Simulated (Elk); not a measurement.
# Energy-loss spectra of BAs at finite momentum

What would EELS show for BAs at finite q?

Method: DFT, PBE, all-electron APW+lo, Dirac cores, scalar-relativistic bands, RPA, finite momentum transfer, in Elk 11.2.3 (patched build).

## Step 1: The starting structure

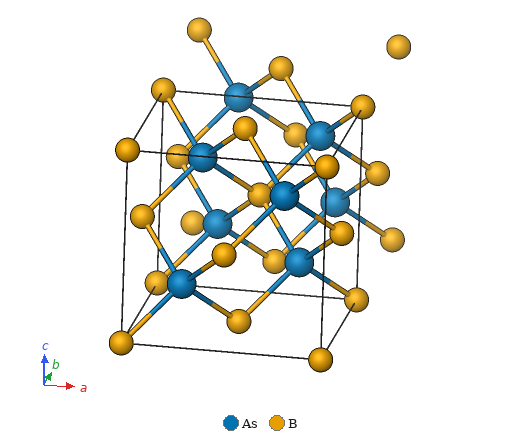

The starting structure, seen slightly off an axis (arsenic blue, boron orange). 1×2×1 cells are drawn. This picture shows the conventional cell, with its axes. Bonds to atoms that aren't drawn are left out. Some periodic images of atoms are drawn too.

## Step 2: Ground state

First the ground state: is it a metal or has it a gap?

This step: DFT, PBE, all-electron APW+lo, Dirac cores, scalar-relativistic bands, ground state (Elk 11.2.3 (patched build)).

File elk.in:

```
tasks
  0
  120

xctype
  20

nempty
  14

lorbcnd
  .true.

rgkmax
  7.0

swidth
  0.0018375

maxscl
  100

epsengy
  1e-05

sppath
  './'

avec
  0.000000000000 4.513610848669 4.513610848669
  4.513610848669 0.000000000000 4.513610848669
  4.513610848669 4.513610848669 0.000000000000

atoms
  2
  'As.in'
  1
  0.750000000000 0.750000000000 0.750000000000   0.000 0.000 0.000
  'B.in'
  1
  0.000000000000 0.000000000000 0.000000000000   0.000 0.000 0.000

ngridk
  12 12 12
```

On the command line:

```console
$ OMP_NUM_THREADS=4 elk
```

Numbers of over 12 decimals in the logs are rounded to 6 here.

What it wrote:

```text
┌─────────────────────────┐
│ Elk code version 11.2.3 │
└─────────────────────────┘

All units are atomic (Hartree, Bohr, etc.)

┌─────────────────────────────────────────────────┐
│ Ground-state run starting from atomic densities │
└─────────────────────────────────────────────────┘

Lattice vectors :
   0.000000000       4.513610849       4.513610849
   4.513610849       0.000000000       4.513610849
   4.513610849       4.513610849       0.000000000

Reciprocal lattice vectors :
 -0.6960264761      0.6960264761      0.6960264761
[...]
species : 1 (As)
   atom 1                    :    31.14782461     (  0.4734187921E-03)
  species : 2 (B)
   atom 1                    :    3.624722898     (  0.1879674291E-03)
 total in muffin-tins        :    34.77254751
 total calculated charge     :    37.99967049
 total charge                :    38.00000000
 error                       :   0.3295094009E-03

┌──────────────────────────────┐
│ Self-consistent loop stopped │
└──────────────────────────────┘

Warning : core states of species 1 leak from the muffin-tin :   0.4734187921E-03

Warning : core states of species 2 leak from the muffin-tin :   0.1879674291E-03

Wrote STATE.OUT
[key lines of the parts left out:]
total energy                :     -2285.9474260258
```

It took 23 s on 4 threads of Arm Neoverse V1, shared host; peak memory 0.09 GiB; 83 s of CPU time.

Read-outs, printed or worked out from the files:

```
total energy           : -2286 Ha
Fermi energy           : 8.502 eV
DOS at the Fermi level : 1.46e-6 states/eV/cell
gap on the k-mesh      : 1.196 eV
direct gap on the mesh : 3.281 eV
```

There is a gap, 1.20 eV on this mesh (points off the mesh can give less).

## Step 3: Loss at finite momentum

The inverse dielectric function at finite momentum is what electrons and inelastic X-rays measure.

This step: DFT, PBE, all-electron APW+lo, Dirac cores, scalar-relativistic bands, RPA, finite momentum transfer (Elk 11.2.3 (patched build)).

elk.in: that of step 2 with these lines changed.

```diff
@@ -1,4 +1,12 @@
 tasks
-  0
-  120
+  320
+
+fxctype
+  1
+
+gmaxrf
+  2.2
+
+vecql
+  0.250000000000 0.000000000000 0.000000000000
 
@@ -17,9 +25,7 @@
 swidth
-  0.0018375
+  0.0036749
 
-maxscl
-  100
-
-epsengy
-  1e-05
+wplot
+  400 100 0
+  0.0 1.10248
```

On the command line:

```console
$ OMP_NUM_THREADS=4 elk
```

What it wrote:

```text
┌─────────────────────────────────┐
│ Elk code version 11.2.3 started │
└─────────────────────────────────┘

Info(readinput): the functional depends on the density's gradient
 muffin-tin radial points multiplied by    2.00000
 (not where nrmtscf is given)

┌────────────────────┐
│ Current task : 320 │
└────────────────────┘
Info(checkmt): changed muffin-tin radius of species 1 (As) from   2.4000 to   2.2051
Info(checkmt): changed muffin-tin radius of species 2 (B) from   1.8000 to   1.6538

Info(findsymcrys): atomic basis shift (lattice) :
  0.2500000000      0.2500000000      0.2500000000
See GEOMETRY.OUT for new atomic positions

Info(tddftlr):
 Dielectric tensor written to EPSILON_TDDFT.OUT
 Inverse written to EPSINV_TDDFT.OUT
 q-vector (lattice coordinates) :
  0.2500000000       0.000000000       0.000000000
 q-vector length :   0.3013883050

┌──────────────────┐
│ Elk code stopped │
└──────────────────┘
```

Wall time 99 s (4 threads); peak memory 0.05 GiB; 6.6 min of CPU time.

This step gave:

```
centre of weight of the strongest loss peak in the window : 22.21 eV
```

|q| = 0.57 Å⁻¹. The momentum lies along (-0.58, 0.58, 0.58). The loss function −Im 1/ε(q,E), q = 0.57 Å⁻¹ by energy loss; read off at these points:

| energy loss (eV) | loss function −Im 1/ε(q,E), q = 0.57 Å⁻¹ |
| --- | --- |
| 2 | 0.00129 |
| 4 | 0.0114 |
| 6 | 0.0377 |
| 8 | 0.0596 |
| 10 | 0.111 |
| 12 | 0.239 |
| 14 | 0.350 |
| 16 | 0.534 |
| 18 | 1.01 |
| 20 | 1.77 |
| 22 | 4.33 |
| 24 | 1.87 |
| 26 | 0.848 |
| 28 | 0.575 |

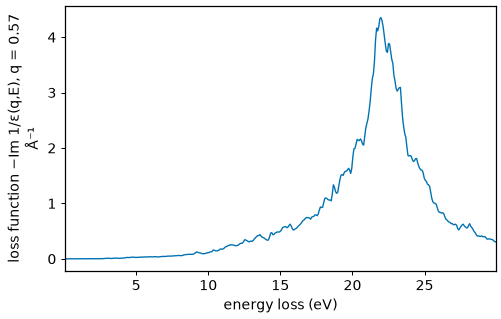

Loss function −Im 1/ε(q,E), q = 0.57 Å⁻¹ against energy loss.

The loss function −Im 1/ε(q,E), q = 0.57 Å⁻¹ has its highest peak at 22.0 eV.

## Step 4: What came out

| Quantity | Value |
| --- | --- |
| centre of weight of the strongest loss peak in the window (loss at finite momentum, q = 0.57 per Å) | 22.2 eV |

**Reading.** At q = 0.57 Å⁻¹ the loss function has distinct maxima near 22.0 eV. Heights and fine structure depend on the k-mesh and the broadening typed. The window ends at 30 eV, and stronger loss can lie above it. Excitons are missing, and the PBE gap shifts the onset of loss.

[Machine, clock and banner lines and Python warnings are left out of the logs.]

[Logs are printed without paths, hosts, clocks, repeated set-up lines and the standing remarks that a program may print on its own settings, such as how far it seeks lower states.]

[Hosts, paths, dates, database ids (printed as entryN), source tags and the programs' standing remarks are cut or masked in the printed files.]
